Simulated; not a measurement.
**Bi: a changed input and its effect**

System: Bi (P2₁/m, 4 atoms in the cell).
Method of run A: Kohn-Sham DFT of a periodic cell, PBEsol, all-electron LAPW, scalar-relativistic, no spin polarisation.

The structure derives from a Materials Project entry. Text and figures count atoms from 1; the logs count them from 0 in places.

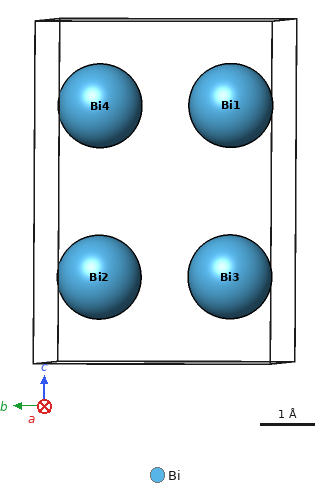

**Figure 1.** The structure (spheres-only view of the cell of the calculation, seen at an oblique angle; atoms are numbered from 1 in the order of the input). An atom can appear more than once, as a periodic image.

**Input file, run A**
```yaml
crystal:
  lattice:
    - [4.563315864, 0.0, 0.0]
    - [0.0, 4.4339873756, 0.0]
    - [-0.3389107918, 0.0, 6.3790138673]
  atoms:
    - { symbol: Bi, position: [0.25137492, 0.25, 0.74873338] }
    - { symbol: Bi, position: [0.74862508, 0.75, 0.25126662] }
    - { symbol: Bi, position: [0.24988769, 0.25, 0.24888033] }
    - { symbol: Bi, position: [0.75011231, 0.75, 0.75111967] }
kpoints:
  mp_grid: { grid: [6, 6, 4] }
scf:
  occupations: { method: fermi_dirac, width: 0.05 }
hamiltonian:
  xc: pbesol
  pseudopotentials: { kind: all_electron, lapw: { basis_error: 0.001 } }
output:
  forces: true
  stress: true
  eigenvalues: true
```

Command:
```bash
dft run input.yaml --threads 2 --pin off --max-ram 8192MiB --backend cpu --events-out ev --progress --plain --runs-dir out
```

Hardware: 2 threads of Intel Xeon (Sapphire Rapids), 32 GiB of memory available, shared host.

**Output, shortened to warnings, some set-up lines, iterations and results (run A)**
```
Basis set: ecut = 195.3867687925477 eV, 799 PW (Γ), exchange–correlation at level 2
Symmetry: 4 space group operations
k-points: 56 of 144
Initial density: superposition of atomic densities (chi_scale 0.1, normalization cell)
[...]
SCF iter   1: F=—  HF=-2342205.694999 eV  |F-HF|=—  |Δ(HF+E_count)|=         —  Δρ=6.94e-3  dr2=4.18e-2  ethr=2.82e-5  ⟨swp⟩=3.3  Hψ=31550  notcnv=0
SCF iter   2: F=—  HF=-2342205.690268 eV  |F-HF|=—  |Δ(HF+E_count)|=   4.73e-3  Δρ=1.26e-3  dr2=9.52e-4  ethr=6.42e-7  ⟨swp⟩=2.0  Hψ=24835  notcnv=0
SCF iter   3: F=—  HF=-2342205.682721 eV  |F-HF|=—  |Δ(HF+E_count)|=   7.55e-3  Δρ=4.81e-4  dr2=1.77e-4  ethr=6.42e-7  ⟨swp⟩=3.0  Hψ=15616  notcnv=0
SCF iter   4: F=—  HF=-2342205.679815 eV  |F-HF|=—  |Δ(HF+E_count)|=   2.91e-3  Δρ=1.52e-4  dr2=2.07e-5  ethr=1.19e-7  ⟨swp⟩=2.0  Hψ=14655  notcnv=0
SCF iter   5: F=—  HF=-2342205.679569 eV  |F-HF|=—  |Δ(HF+E_count)|=   2.46e-4  Δρ=4.99e-5  dr2=2.53e-6  ethr=1.40e-8  ⟨swp⟩=3.0  Hψ=14964  notcnv=0
SCF iter   6: F=—  HF=-2342205.679560 eV  |F-HF|=—  |Δ(HF+E_count)|=   8.67e-6  Δρ=7.16e-6  dr2=8.42e-8  ethr=1.71e-9  ⟨swp⟩=3.0  Hψ=15001  notcnv=0
SCF iter   7: F=-2342205.679560 eV  HF=-2342205.679560 eV  |F-HF|=6.52e-9  |Δ(HF+E_count)|=   6.38e-8  Δρ=1.12e-6  dr2=5.15e-9  ethr=5.69e-11  ⟨swp⟩=3.0  Hψ=15039  notcnv=0
SCF 1 converged in 7 iterations: F = -2342205.679560 eV  dr2 = 5.15e-9
SCF converged after 7 iterations
Free energy (F): -2342205.679560 eV
Harris-Foulkes:  -2342205.679560 eV  (|F-HF|=6.52e-9)
Internal energy: -2342205.656587 eV  (E = F + TS)
E sigma→0 (E₀):  -2342205.668074 eV
Entropy (-TS):   -0.022973 eV (-5.743 meV/atom)
Fermi energy:    14.850020 eV
--- Per-component energies (eV) ---
  E_band       = -10547.941214
  E_kinetic    = 2711157.668487
  E_xc         = -42600.353883
  E_electrostatic = -5010762.971192  (all electrons and nuclei)
  E_smearing   = -0.022973  (= −TS)
  E_closure    = 0.000000  (closes the sum)
  E_atoms      = -2342188.726400  (free atoms, spherical and without spin; not in F)
  Σ components = -2342205.679560   (vs F -2342205.679560, Δ=0.00e0)
  Basis errors (estimates in eV, not in F): energy 3.2e-4 per atom: plane waves 3.2e-4 (1.7e-4 summed), levels above the bands 1.6e-77, relativity 1.3e-8, radial functions 6.3e-6, core shells 1.1e-8; eigenvalues (radial functions only) 1.5e-6; not estimated: angular momenta, meshes, grids; target …
--- Forces (eV/Å), atoms counted from 1 ---
  atom   1  Bi    -0.00882926     0.00000000    -0.00025132
  atom   2  Bi     0.00882926    -0.00000000     0.00025132
  atom   3  Bi    -0.00947581     0.00000000    -0.00155826
  atom   4  Bi     0.00947581    -0.00000000     0.00155826
  max |Σ_I F_I| component: 1.73e-18 eV/Å
--- Stress (GPa, compression-positive) ---
        1.295995      -0.000000       0.184280
       -0.000000       1.852878      -0.000000
        0.184280      -0.000000       2.938818
  P = ⅓ Tr σ = 2.0292 GPa (20.292 kbar)
```

For run B the input was changed thus:
```diff
-    - [4.563315864, 0.0, 0.0]
-    - [0.0, 4.4339873756, 0.0]
-    - [-0.3389107918, 0.0, 6.3790138673]
+    - [4.6892634948, 0.0, 0.0]
+    - [0.0, 4.5563655369, 0.0]
+    - [-0.348264738, 0.0, 6.5550748079]
```

Predict how the results change.

With the same functional and potentials, run B lies 4.6 meV per atom higher. The pressure goes from 2.03 to −2.24 GPa. The volume per atom goes from 32.27 to 35.01 Å³. The cell is scaled evenly with the atoms at fixed fractional positions, so −ΔP/Δ ln V estimates the bulk modulus midway between the two volumes: about 52 GPa. The number of SCF iterations is the same. The plane waves at Γ go from 799 to 783.

**Output, shortened to warnings, some set-up lines, iterations and results (run B)**
```
Basis set: ecut = 182.07388769060245 eV, 783 PW (Γ), exchange–correlation at level 2
Symmetry: 4 space group operations
k-points: 56 of 144
Initial density: superposition of atomic densities (chi_scale 0.1, normalization cell)
[...]
SCF iter   1: F=—  HF=-2342205.676232 eV  |F-HF|=—  |Δ(HF+E_count)|=         —  Δρ=6.30e-3  dr2=3.53e-2  ethr=2.37e-5  ⟨swp⟩=3.3  Hψ=31563  notcnv=0
SCF iter   2: F=—  HF=-2342205.671156 eV  |F-HF|=—  |Δ(HF+E_count)|=   5.08e-3  Δρ=1.19e-3  dr2=8.22e-4  ethr=5.55e-7  ⟨swp⟩=2.0  Hψ=24856  notcnv=0  defer=1
SCF iter   3: F=—  HF=-2342205.664379 eV  |F-HF|=—  |Δ(HF+E_count)|=   6.78e-3  Δρ=4.60e-4  dr2=1.53e-4  ethr=5.55e-7  ⟨swp⟩=3.0  Hψ=15632  notcnv=0
SCF iter   4: F=—  HF=-2342205.661369 eV  |F-HF|=—  |Δ(HF+E_count)|=   3.01e-3  Δρ=1.45e-4  dr2=1.65e-5  ethr=1.04e-7  ⟨swp⟩=2.0  Hψ=14660  notcnv=0
SCF iter   5: F=—  HF=-2342205.661072 eV  |F-HF|=—  |Δ(HF+E_count)|=   2.97e-4  Δρ=4.57e-5  dr2=1.60e-6  ethr=1.12e-8  ⟨swp⟩=3.0  Hψ=15012  notcnv=0
SCF iter   6: F=—  HF=-2342205.661060 eV  |F-HF|=—  |Δ(HF+E_count)|=   1.20e-5  Δρ=6.25e-6  dr2=3.69e-8  ethr=1.08e-9  ⟨swp⟩=3.0  Hψ=15035  notcnv=0
SCF iter   7: F=-2342205.661060 eV  HF=-2342205.661060 eV  |F-HF|=6.05e-9  |Δ(HF+E_count)|=   1.16e-7  Δρ=1.08e-6  dr2=4.82e-9  ethr=2.50e-11  ⟨swp⟩=3.0  Hψ=15140  notcnv=0
SCF 1 converged in 7 iterations: F = -2342205.661060 eV  dr2 = 4.82e-9
SCF converged after 7 iterations
Free energy (F): -2342205.661060 eV
Harris-Foulkes:  -2342205.661060 eV  (|F-HF|=6.05e-9)
Internal energy: -2342205.636567 eV  (E = F + TS)
E sigma→0 (E₀):  -2342205.648813 eV
Entropy (-TS):   -0.024493 eV (-6.123 meV/atom)
Fermi energy:    13.260641 eV
--- Per-component energies (eV) ---
  E_band       = -10769.464561
  E_kinetic    = 2711146.746481
  E_xc         = -42597.479098
  E_electrostatic = -5010754.903950  (all electrons and nuclei)
  E_smearing   = -0.024493  (= −TS)
  E_closure    = 0.000000  (closes the sum)
  E_atoms      = -2342188.726400  (free atoms, spherical and without spin; not in F)
  Σ components = -2342205.661060   (vs F -2342205.661060, Δ=0.00e0)
  Basis errors (estimates in eV, not in F): energy 3.2e-4 per atom: plane waves 3.2e-4 (1.7e-4 summed), levels above the bands 1.4e-75, relativity 1.8e-8, radial functions 5.9e-6, core shells 4.5e-9; eigenvalues (radial functions only) 1.4e-6; not estimated: angular momenta, meshes, grids; target …
--- Forces (eV/Å), atoms counted from 1 ---
  atom   1  Bi     0.00169833     0.00000000     0.00014818
  atom   2  Bi    -0.00169833    -0.00000000    -0.00014818
  atom   3  Bi     0.00173333     0.00000000     0.00371167
  atom   4  Bi    -0.00173333    -0.00000000    -0.00371167
  max |Σ_I F_I| component: 0.00e0 eV/Å
--- Stress (GPa, compression-positive) ---
       -2.982832      -0.000000       0.288233
       -0.000000      -2.342185       0.000000
        0.288233       0.000000      -1.381617
  P = ⅓ Tr σ = -2.2355 GPa (-22.355 kbar)
```

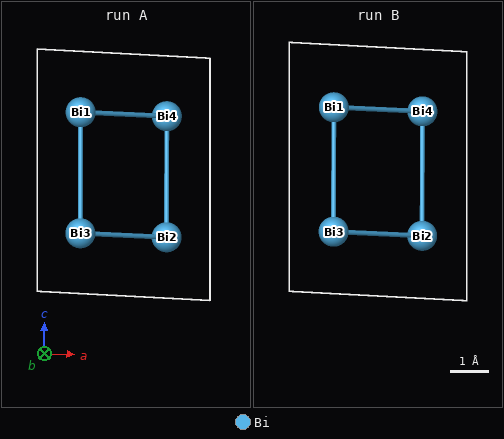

**Figure 2.** The two input geometries at one scale (ball-and-stick view of the cell of the calculation, along the b axis). No atom moves by more than 0.005 Å relative to the cell. Cell: a 4.563 → 4.689 Å (+2.8 %), b 4.434 → 4.556 Å (+2.8 %), c 6.388 → 6.564 Å (+2.8 %). Volume +8.5 %. Among the contacts that change: Bi1–Bi3 3.195 → 3.284 Å, Bi1–Bi4 3.186 → 3.274 Å.

**The two runs side by side**

| quantity | run A | run B |
| --- | --- | --- |
| outcome | converged | converged |
| free energy per atom (eV) | −585551.4199 | −585551.4153 |
| energy per atom, smearing taken to zero (eV) | −585551.4170 | −585551.4122 |
| gap on the mesh (eV) | 0.00 | 0.00 |
| pressure (GPa) | 2.03 | −2.24 |
| volume per atom (Å³) | 32.27 | 35.01 |
| largest force (eV/Å) | 0.010 | 0.004 |
| SCF iterations | 7 | 7 |
| irreducible k-points | 56 | 56 |
| plane waves at Γ | 799 | 783 |
| wall time (shared host) | 34 s | 31 s |

For both runs: Spin–orbit coupling is left out, which matters for Bi.
